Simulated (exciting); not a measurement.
**Ba L₃-edge absorption of Ba2ZnN2, all-electron BSE**

How far do the exchange and direct terms reshape the Ba L₃ edge of Ba2ZnN2?

Method: X-ray absorption, core-level Bethe-Salpeter equation, exchange and statically screened direct term, Tamm-Dancoff, all-electron LAPW+lo LDA, in exciting sodium.

### Step 1. Starting point

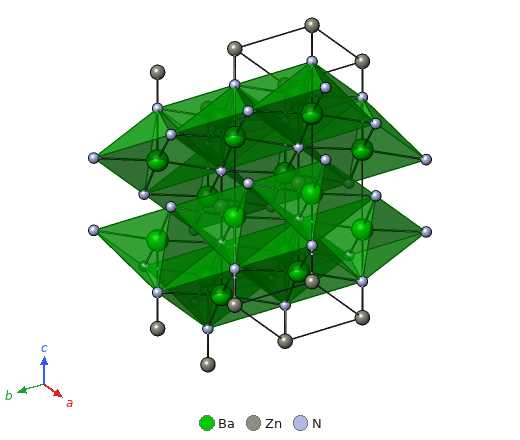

Start, viewed from a free direction; barium green, zinc grey, nitrogen light blue. 1×2×1 cells are drawn. This picture shows the conventional cell, with its axes. Some periodic images of atoms are drawn too.

Coordinates:

```cif
data_structure
_symmetry_space_group_name_H-M 'I4/mmm'
_symmetry_Int_Tables_number 139
_cell_length_a 4.1520
_cell_length_b 4.1520
_cell_length_c 13.0550
_cell_angle_alpha 90.000
_cell_angle_beta 90.000
_cell_angle_gamma 90.000
_cell_volume 225.06
loop_
_atom_site_label
_atom_site_type_symbol
_atom_site_symmetry_multiplicity
_atom_site_Wyckoff_symbol
_atom_site_fract_x
_atom_site_fract_y
_atom_site_fract_z
_atom_site_occupancy
Ba1 Ba 4 e 0.50000 0.50000 0.15570 1
Zn1 Zn 2 a 0.00000 0.00000 0.00000 1
N1 N 4 e 0.50000 0.50000 0.35890 1
```

Differences between curves are given as r.m.s. difference over r.m.s. height.

### Step 2. The self-consistent potential

The species files are the program's own, with muffin-tin radii set in the input.

The input, input.xml:

```
<input>
  <title>Ba2ZnN2</title>
  <structure speciespath="." autormt="false" epslat="1.0e-5">
    <crystal>
      <basevect>-3.9230714340 3.9230714340 12.3351872762</basevect>
      <basevect>3.9230714340 -3.9230714340 12.3351872762</basevect>
      <basevect>3.9230714340 3.9230714340 -12.3351872762</basevect>
    </crystal>
    <species speciesfile="Ba.xml" rmt="2.153">
      <atom coord="0.6557000000 0.6557000000 0.0000000000"/>
      <atom coord="0.3443000000 0.3443000000 0.0000000000"/>
    </species>
    <species speciesfile="Zn.xml" rmt="1.957">
      <atom coord="0.0000000000 0.0000000000 0.0000000000"/>
    </species>
    <species speciesfile="N.xml" rmt="1.419">
      <atom coord="0.8589000000 0.8589000000 0.0000000000"/>
      <atom coord="0.1411000000 0.1411000000 0.0000000000"/>
    </species>
  </structure>
  <groundstate do="fromscratch" xctype="LDA_PW" ngridk="3 3 4" rgkmax="7" gmaxvr="15" nempty="8" swidth="0.001" maxscl="100" epsengy="1e-5"/>
</input>
```

Command:

```
> OMP_NUM_THREADS=1 mpirun -n 4 exciting
```

The log of the run:

```text
EXCITING SODIUM started
********************************************************************************
* Ground-state run starting from atomic densities                              *
********************************************************************************
+ Starting initialization                                                      +
 Lattice vectors (cartesian) :
     -3.9230714340      3.9230714340     12.3351872762
      3.9230714340     -3.9230714340     12.3351872762
      3.9230714340      3.9230714340    -12.3351872762
 Reciprocal lattice vectors (cartesian) :
     -0.0000000000      0.8007992478      0.2546854444
      0.8007992478     -0.0000000000      0.2546854444
      0.8007992478      0.8007992478      0.0000000000
 Unit cell volume                           :     759.3782798485
 Brillouin zone volume                      :       0.3266490760
 Species :    1 (Ba)
     parameters loaded from                 :    Ba.xml
     name                                   :    barium
     nuclear charge                         :     -56.00000000
     electronic charge                      :      56.00000000
     atomic mass                            :  250331.80700000
     muffin-tin radius                      :       2.15300000
     # of radial points in muffin-tin       :     600
     atomic positions (lattice) :
       1 :   0.65570000  0.65570000  0.00000000
       2 :   0.34430000  0.34430000  0.00000000
 Species :    2 (Zn)
     parameters loaded from                 :    Zn.xml
     name                                   :    zinc
     nuclear charge                         :     -30.00000000
     electronic charge                      :      30.00000000
     atomic mass                            :  119198.67800000
     muffin-tin radius                      :       1.95700000
     # of radial points in muffin-tin       :     350
     atomic positions (lattice) :
       1 :   0.00000000  0.00000000  0.00000000
 Species :    3 (N)
     parameters loaded from                 :    N.xml
     name                                   :    nitrogen
     nuclear charge                         :      -7.00000000
     electronic charge                      :       7.00000000
     atomic mass                            :   25532.72506000
     muffin-tin radius                      :       1.41900000
     # of radial points in muffin-tin       :     250
     atomic positions (lattice) :
       1 :   0.85890000  0.85890000  0.00000000
       2 :   0.14110000  0.14110000  0.00000000
 Total number of atoms per unit cell        :       5
 Spin treatment                             :    spin-unpolarised
 Number of Bravais lattice symmetries       :      16
 Number of crystal symmetries               :      16
 k-point grid                               :       3    3    4
 Total number of k-points                   :      14
 k-point set is reduced with crystal symmetries
 R^MT_min * |G+k|_max (rgkmax)              :       7.00000000
 Species with R^MT_min                      :       3 (N)
 Maximum |G+k| for APW functions            :       4.93305144
 Maximum |G| for potential and density      :      15.00000000
 G-vector grid sizes                        :      72    72    72
 Total number of G-vectors                  :   43323
 Maximum angular momentum used for
     APW functions                          :       8
     computing H and O matrix elements      :       8
     potential and density                  :       8
     inner part of muffin-tin               :       2
 Total nuclear charge                       :    -156.00000000
 Total electronic charge                    :     156.00000000
 Total core charge                          :      88.00000000
 Total valence charge                       :      68.00000000
 Number of empty states                     :       8
 Total number of valence states             :      43
 Maximum Hamiltonian size                   :    1625
 Maximum number of plane-waves              :    1575
 Total number of local-orbitals             :      50
 Exchange-correlation type                  :       3
     Perdew-Wang, Phys. Rev. B 45, 13244 (1992)
 Smearing scheme                            :    Gaussian
 Smearing width                             :       0.00100000
 Using multisecant Broyden potential mixing
+ Ending initialization                                                        +
********************************************************************************
* Groundstate module started                                                   *
********************************************************************************
 Output level for this task is set to normal
+ Self-consistent loop started                                                 +
 Density and potential initialised from atomic data
+ SCF iteration number :    1                                                  +
 Total energy                               :    -18155.98586879
 _______________________________________________________________
 Fermi energy                               :         0.21222390
 Kinetic energy                             :     19299.48541480
 Coulomb energy                             :    -36989.14156800
 Exchange energy                            :      -451.85064338
 Correlation energy                         :       -14.47907222
 DOS at Fermi energy (states/Ha/cell)       :         0.00000000
 Electron charges :
     core                                   :        88.00000000
     core leakage                           :         0.00224423
     valence                                :        68.00000000
     interstitial                           :        12.56385983
     charge in muffin-tin spheres :
                  atom     1    Ba          :        51.77694732
                  atom     2    Ba          :        51.77694732
                  atom     3    Zn          :        27.73041197
                  atom     4     N          :         6.07591678
                  atom     5     N          :         6.07591678
     total charge in muffin-tins            :       143.43614017
     total charge                           :       156.00000000
 Estimated fundamental gap                  :         0.10845690
        valence-band maximum at   11      0.0000  0.0000  0.5000
     conduction-band minimum at   11      0.0000  0.0000  0.5000
[... further iterations ...]
| Convergence targets achieved. Performing final SCF iteration                 +
 Total energy                               :    -18168.60976505
 _______________________________________________________________
 Fermi energy                               :         0.26049154
 Kinetic energy                             :     19291.74036669
 Coulomb energy                             :    -36994.36321577
 Exchange energy                            :      -451.53658241
 Correlation energy                         :       -14.45033355
 DOS at Fermi energy (states/Ha/cell)       :         0.00000000
 Electron charges :
     core                                   :        88.00000000
     core leakage                           :         0.00217382
     valence                                :        68.00000000
     interstitial                           :        13.61406905
     charge in muffin-tin spheres :
                  atom     1    Ba          :        51.91415661
                  atom     2    Ba          :        51.91415661
                  atom     3    Zn          :        28.13870240
                  atom     4     N          :         5.20945767
                  atom     5     N          :         5.20945767
     total charge in muffin-tins            :       142.38593095
     total charge                           :       156.00000000
 Estimated fundamental gap                  :         0.01752988
        valence-band maximum at    1      0.0000  0.0000  0.0000
     conduction-band minimum at   11      0.0000  0.0000  0.5000
+ Self-consistent loop stopped                                                 +
 STATE.OUT is written
********************************************************************************
* Groundstate module stopped                                                   *
********************************************************************************
 Total time spent (seconds)                 :       361.26
- CAUTION! Warnings have been written in file WARNING.OUT !                    -
| EXCITING SODIUM stopped                                                      =
```

Run time: 6.1 min. Hardware: 4 MPI ranks of Intel Xeon at 2.70GHz, shared host.

The warnings file holds hints only, no warning.

The mesh shows a gap of 0.48 eV. Core levels (Dirac, from the valence top):

```
atom  level  energy (eV)
  Ba  2p3/2      -5150.6
  Ba  3s1/2      -1233.2
  Ba  3p1/2      -1090.8
  Ba  3p3/2      -1017.2
  Ba  3d3/2       -766.5
  Ba  3d5/2       -750.8
  Ba  4s1/2       -235.9
  Ba  4p1/2       -184.2
  Ba  4p3/2       -168.7
```

### Step 3. A richer basis for the empty states

Each species file gets more local orbitals, built from u and its energy derivative at 0.15 Ha and u at 0.9 Ha.

input.xml is that of step 2.

The input, SPECIES.xml, added lines:

```
<lo l="L">  <!-- L = 0, 1, 2, and 3 from Cs on -->
  <wf matchingOrder="0" trialEnergy="0.1500" searchE="false"/>
  <wf matchingOrder="1" trialEnergy="0.1500" searchE="false"/>
  <wf matchingOrder="0" trialEnergy="0.9000" searchE="false"/>
</lo>
```

Command:

```
> OMP_NUM_THREADS=1 mpirun -n 4 exciting
```

The log of the run:

```text
EXCITING SODIUM started
********************************************************************************
* Ground-state run starting from atomic densities                              *
********************************************************************************
+ Starting initialization                                                      +
[... lattice and species ...]
 Spin treatment                             :    spin-unpolarised
 Number of Bravais lattice symmetries       :      16
[...]
+ Self-consistent loop stopped                                                 +
 STATE.OUT is written
********************************************************************************
* Groundstate module stopped                                                   *
********************************************************************************
 Total time spent (seconds)                 :       355.62
- CAUTION! Warnings have been written in file WARNING.OUT !                    -
| EXCITING SODIUM stopped                                                      =
[key lines of the parts left out:]
Total energy                               :    -18168.61124241
Fermi energy                               :         0.26076443
```

Elapsed: 6 min, on 4 MPI ranks.

Against the first ground state the total energy moves by -8 meV an atom and the gap by 0.00 eV.

(Continued in part 2 of 3.)

[Banner, clock and machine lines of the logs are left out without a mark of their own.]

[Logs are printed without paths, hosts, clocks, repeated set-up lines and the standing remarks that a program may print on its own settings, such as how far it seeks lower states.]

[Hosts, paths, dates, database ids (printed as entryN), source tags and the programs' standing remarks are cut or masked in the printed files.]
